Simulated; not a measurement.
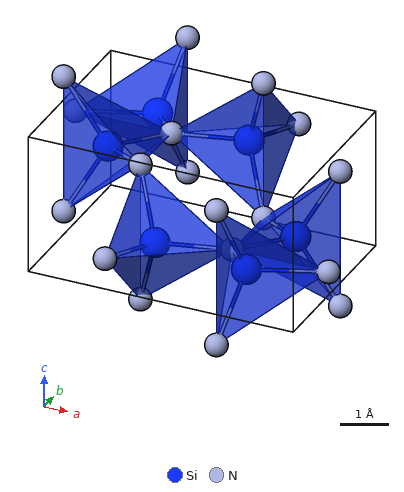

Figure 1. The structure as given in the input (polyhedral view of the cell of the calculation, seen slightly off an axis; polyhedra are completed across the faces of the cell).

## Run report: Si$_{3}$N$_{4}$, single-point calculation

- system: Si$_{3}$N$_{4}$ (P6₃/m, 14 atoms in the cell)
- method: DFT r2SCAN, scalar-relativistic, plane waves, PAW, no spin polarisation

The structure derives from a Materials Project entry. It belongs to a series of runs on one base structure; here: structure listed in a database for this formula (P6_3/m, No. 176).

### What the program printed
```
Engine: dft, aarch64-unknown-linux-gnu
Pseudopotentials: kind: paw
Pseudopotential: Si, paw, valence charge 4, recommended cutoff 500 eV (meta_gga), Si.paw
Pseudopotential: N, paw, valence charge 5, recommended cutoff 500 eV (meta_gga), N.paw
Functional definition: r2SCAN
  parameter k0 = 0.174
  parameter k1 = 0.065
  parameter a1 = 4.9479
  exchange = r2scan_x(k0 = k0, k1 = k1, a1 = a1)
  correlation = r2scan_c
Crystal: 14 atoms, lattice volume = 145.497 Å³
Basis set: ecut = 500 eV, 3695 PW (Γ), exchange–correlation on 240×240×96 points (64 copies of the dense FFT grid, shifted against one another)
Bands: 46, of which v1, the nominal top of the filled ones, is band 32 counted from 1 (31 counted from 0)
Symmetry: 12 space group operations
Space group: P63/m (ITA 176), of the structure as read, at distance tolerance 5.3e-5 Å
k-points: 12 of 54
Non-local potential: Si, projectors of the file, l = 0: 2, l = 1: 2, l = 2: 2
Non-local potential: N, projectors of the file, l = 0: 2, l = 1: 2, l = 2: 1
PAW form: soft (Blöchl's): semilocal exchange-correlation on the pseudo side does not see the compensation charge
PAW frozen core: Si, regenerated for the run's functional (the file was generated under x = pbe(κ = 0.804, μ = 0.2195149727645171), c = pbe(β = 0.06672455060314922))
PAW frozen core: N, regenerated for the run's functional (the file was generated under x = pbe(κ = 0.804, μ = 0.2195149727645171), c = pbe(β = 0.06672455060314922))
PAW one-centre angular grid: Si, 302 points (default); XC on 160 Gauss nodes
PAW one-centre angular grid: N, 302 points (default); XC on 160 Gauss nodes
Initial density: superposition of atomic densities (neutral atoms: chi_scale 0, normalization atom), corrected by the library's trained network
Initial wavefunctions: pseudopotential atomic-orbital guess
Functional: x = r2scan, c = r2scan; τ floored in thin density (d = 2e-4 eV/Å³)
SCF iter   1: F=-6930.810506 eV  HF=-6930.441700 eV  |F-HF|=3.69e-1  |Δ(HF+E_count)|=         —  Δρ=7.79e-3  dr2=8.24e-2  dr2_τ=1.62e0  ethr=1.77e-3  ⟨swp⟩=7.6  Hψ=2996  notcnv=0
preconditioner: auto → Resta (q_TF=auto, 2.379 Å⁻¹)  ε∞=3.6  [insulator: Δε(μ)=5.016 eV  Ē_g=15.392 eV  σ=0.100 eV  W_gap=1.00  n_scr=32 (ndim 8)  ℏωp=24.6 eV  f_vac=0.033  D(μ)=0.00/eV (n_scr^D=0)  ε∞_Penn≈3.6]
SCF iter   2: F=-6930.845086 eV  HF=-6930.854119 eV  |F-HF|=9.03e-3  |Δ(HF+E_count)|=   4.12e-1  Δρ=5.64e-3  dr2=3.32e-2  dr2_τ=7.79e-4  ethr=1.29e-4  ⟨swp⟩=2.0  Hψ=1151  notcnv=0  defer=97
SCF iter   3: F=-6930.849761 eV  HF=-6930.849986 eV  |F-HF|=2.25e-4  |Δ(HF+E_count)|=   4.13e-3  Δρ=1.04e-3  dr2=1.16e-3  dr2_τ=1.33e-4  ethr=5.18e-5  ⟨swp⟩=2.0  Hψ=849  notcnv=0  defer=37
automatic band count: iteration 3 solves 41 bands in place of 46: the levels show a gap, and the empty bands left out lie too high to hold charge; the band table lists the bands solved (type scf.n_extra_bands for more)
SCF iter   4: F=-6930.850148 eV  HF=-6930.850157 eV  |F-HF|=9.69e-6  |Δ(HF+E_count)|=   1.71e-4  Δρ=2.11e-4  dr2=6.06e-5  dr2_τ=5.39e-6  ethr=1.82e-6  ⟨swp⟩=2.0  Hψ=887  notcnv=0  defer=37
SCF iter   5: F=-6930.850018 eV  HF=-6930.850020 eV  |F-HF|=1.98e-6  |Δ(HF+E_count)|=   1.37e-4  Δρ=7.82e-5  dr2=7.32e-6  dr2_τ=1.16e-6  ethr=9.46e-8  ⟨swp⟩=2.0  Hψ=833  notcnv=0  defer=37
SCF iter   6: F=-6930.850020 eV  HF=-6930.850020 eV  |F-HF|=2.71e-7  |Δ(HF+E_count)|=   5.24e-7  Δρ=2.98e-5  dr2=1.23e-6  dr2_τ=8.64e-8  ethr=1.14e-8  ⟨swp⟩=2.0  Hψ=797  notcnv=0  defer=37
SCF iter   7: F=-6930.850020 eV  HF=-6930.850020 eV  |F-HF|=3.91e-9  |Δ(HF+E_count)|=   4.40e-8  Δρ=6.27e-6  dr2=7.24e-8  dr2_τ=4.82e-9  ethr=1.56e-10  ⟨swp⟩=10.2  Hψ=2649  notcnv=0
SCF 1 converged in 7 iterations: F = -6930.850020 eV  dr2 = 7.24e-8
  greatest PAW one-centre occupation: 0.799 electrons in one spin orbital (limit 2), on the N atom at site 7 (counted from 0), in its partial waves of l = 0
SCF converged after 7 iterations
Free energy (F): -6930.850020 eV
Harris-Foulkes:  -6930.850020 eV  (|F-HF|=3.91e-9)
Internal energy: -6930.850020 eV  (E = F + TS)
E sigma→0 (E₀):  -6930.850020 eV
Fermi energy:    10.553784 eV
--- Per-component energies (eV) ---
  E_band       = 28.898034
  E_kinetic    = 1360.455935
  E_local      = -2150.936006  (includes V_loc(G=0)·N_el)
  E_nonlocal   = 499.194937
  E_hartree    = 724.360734
  E_xc         = -804.521083
  E_vxc        = -1003.572994  (∫ρ·V_xc dr)
  E_paw        = -4153.319922  (= ΣΔE_a)
  E_vpaw       = -178.982967  (= ΣTr[D̂ρ^β])
  E_aug_tail   = 0.000168  (compensation charges beyond the density's cutoff)
  E_vtau       = 54.020109  (kinetic-family band-sum trace: ∫τ·v_τ [+ j·A + Jᵃ·Aᵃ] dr)
  E_ewald      = -2405.389670
  E_core_change = -0.695115  (= ΣΔE_core)
  E_smearing   = -0.000000  (= −TS)
  E_closure    = -0.000000  (closes the sum)
  Σ components = -6930.850020   (vs F -6930.850020, Δ=0.00e0)
--- Forces (eV/Å), atoms counted from 1 ---
  atom   1  Si    -0.02165075     0.01104980     0.00000000
  atom   2  Si    -0.02039478    -0.01322520     0.00000000
  atom   3  Si    -0.00125597     0.02427500     0.00000000
  atom   4  Si     0.00125597    -0.02427500     0.00000000
  atom   5  Si     0.02039478     0.01322520     0.00000000
  atom   6  Si     0.02165075    -0.01104980     0.00000000
  atom   7  N     -0.00000000     0.00000000     0.00000000
  atom   8  N      0.00000000    -0.00000000     0.00000000
  atom   9  N     -0.01564593    -0.01716562     0.00000000
  atom  10  N      0.00704290    -0.02213258     0.00000000
  atom  11  N     -0.02268883     0.00496696     0.00000000
  atom  12  N      0.02268883    -0.00496696     0.00000000
  atom  13  N      0.01564593     0.01716562     0.00000000
  atom  14  N     -0.00704290     0.02213258     0.00000000
  max |Σ_I F_I| component: 3.47e-18 eV/Å
--- Stress (GPa, compression-positive) ---
        0.093523       0.000007       0.000000
       -0.000007       0.093523       0.000000
        0.000000       0.000000       0.017066
  P = ⅓ Tr σ = 0.0680 GPa (0.680 kbar)
--- Band table (eV; the first three rows and the last of 12) ---
  k-point 0: bands = ["-11.0591", "-9.5838", "-9.5838", "-8.9362", "-8.7949", "-8.7949", "-7.5806", "-7.2737", "-0.2397", "-0.2397", "-0.1741", "0.5097", "0.5097", "2.0708", "2.0708", "2.9458", "3.3469", "3.8832", "3.8832", "4.0579", "4.0579", "4.6439", "4.6439", "4.6647", "5.1975", "6.4565", "6.4565", "6.7448", "6.7448", "7.5732", "7.6402", "7.8367", "13.0502", "13.3000", "13.6202", "13.6202", "13.9491", "13.9491", "14.6159", "16.2989", "16.8797"]
  k-point 1: bands = ["-10.7220", "-9.2862", "-9.2862", "-8.7087", "-8.5460", "-8.5460", "-7.4557", "-7.2409", "-0.2385", "-0.2385", "0.0458", "0.5263", "0.5263", "2.1196", "2.1627", "2.1627", "2.8862", "3.0042", "3.0042", "3.1535", "3.1535", "4.1726", "4.3696", "4.5476", "4.5476", "6.3803", "6.3803", "6.5506", "6.7651", "6.7651", "6.8855", "8.0560", "14.2654", "14.7128", "14.7128", "14.9435", "15.0102", "15.0102", "15.1837", "16.3942", "16.4941"]
  k-point 2: bands = ["-9.7927", "-8.5256", "-8.5256", "-8.2239", "-7.9952", "-7.9952", "-7.3505", "-7.2407", "-0.9188", "-0.9188", "-0.3398", "-0.3398", "0.4692", "0.6542", "1.6349", "2.2245", "2.2245", "2.3664", "2.3664", "2.5371", "2.9936", "2.9936", "4.2978", "4.2978", "4.5778", "5.1391", "6.1547", "6.2861", "6.2861", "6.5808", "6.5808", "7.7101", "13.7624", "13.7624", "14.6801", "14.6801", "15.8109", "15.8844", "16.2113", "16.6779", "16.6779"]
  k-point 11: bands = ["-8.5171", "-8.5171", "-7.9402", "-7.9402", "-7.9229", "-7.9229", "-7.2656", "-7.2656", "-1.2786", "-1.2786", "-0.6434", "-0.6434", "-0.4260", "-0.4260", "1.3989", "1.3989", "1.7037", "1.7037", "3.0942", "3.0942", "3.3297", "3.3297", "3.5767", "3.5767", "5.2405", "5.2405", "6.0901", "6.0901", "6.5982", "6.5982", "6.9103", "6.9103", "13.7348", "13.7348", "14.5264", "14.5264", "14.9271", "14.9271", "15.1121", "15.1121", "15.3876"]
```

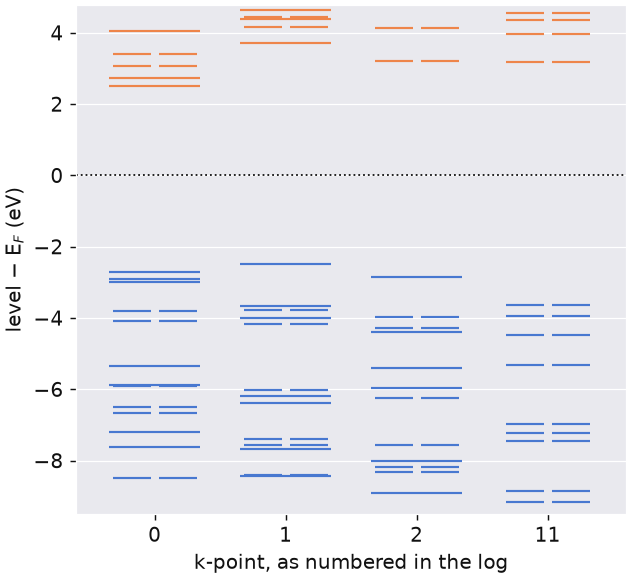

Figure 2. Kohn–Sham levels near the Fermi level (dotted) at the few k-points that the log prints; levels within 0.02 eV of each other stand side by side. Among these points the highest filled and lowest empty levels are 4.99 eV apart, which is the gap on the mesh.

The run was set up as follows.

### The input
```yaml
crystal:
  lattice:
    - [7.6045444357, 0.0, 0.0]
    - [-3.8022722179, 6.5857286656, 0.0]
    - [0.0, 0.0, 2.90519908]
  atoms:
    - { symbol: Si, position: [0.23108243, 0.82494615, 0.75] }
    - { symbol: Si, position: [0.40613628, 0.23108243, 0.25] }
    - { symbol: Si, position: [0.82494615, 0.59386372, 0.25] }
    - { symbol: Si, position: [0.17505385, 0.40613628, 0.75] }
    - { symbol: Si, position: [0.59386372, 0.76891757, 0.75] }
    - { symbol: Si, position: [0.76891757, 0.17505385, 0.25] }
    - { symbol: "N", position: [0.33333333, 0.66666667, 0.75] }
    - { symbol: "N", position: [0.66666667, 0.33333333, 0.25] }
    - { symbol: "N", position: [0.96919449, 0.6698534, 0.75] }
    - { symbol: "N", position: [0.29934109, 0.96919449, 0.25] }
    - { symbol: "N", position: [0.6698534, 0.70065891, 0.25] }
    - { symbol: "N", position: [0.3301466, 0.29934109, 0.75] }
    - { symbol: "N", position: [0.03080551, 0.3301466, 0.25] }
    - { symbol: "N", position: [0.70065891, 0.03080551, 0.75] }
basis:
  ecutwfc: 500
kpoints:
  mp_grid: { grid: [3, 3, 6] }
hamiltonian:
  xc: r2scan
scf:
  occupations: { method: gaussian, width: 0.1 }
  lower_state_search: "off"
output:
  forces: true
  stress: true
  eigenvalues: true
```

Command:
```bash
dft run input.yaml --threads 1 --pin off --max-ram 3072MiB --backend cpu --events-out ev --progress --plain --runs-dir out
```

### Summary

```tsv
quantity	value
outcome	converged
space group (tolerance 0.01 Å)	P6₃/m (176)
electrons treated	64
free energy	−6930.8500 eV
Fermi energy	10.554 eV
gap on the k-point mesh	4.99 eV
pressure	0.07 GPa
largest force (length of the vector)	0.024 eV/Å
hardware	1 thread of Arm Neoverse V2, 24 GiB of memory available, shared host
wall time	14 s
peak memory	0.79 GiB
```
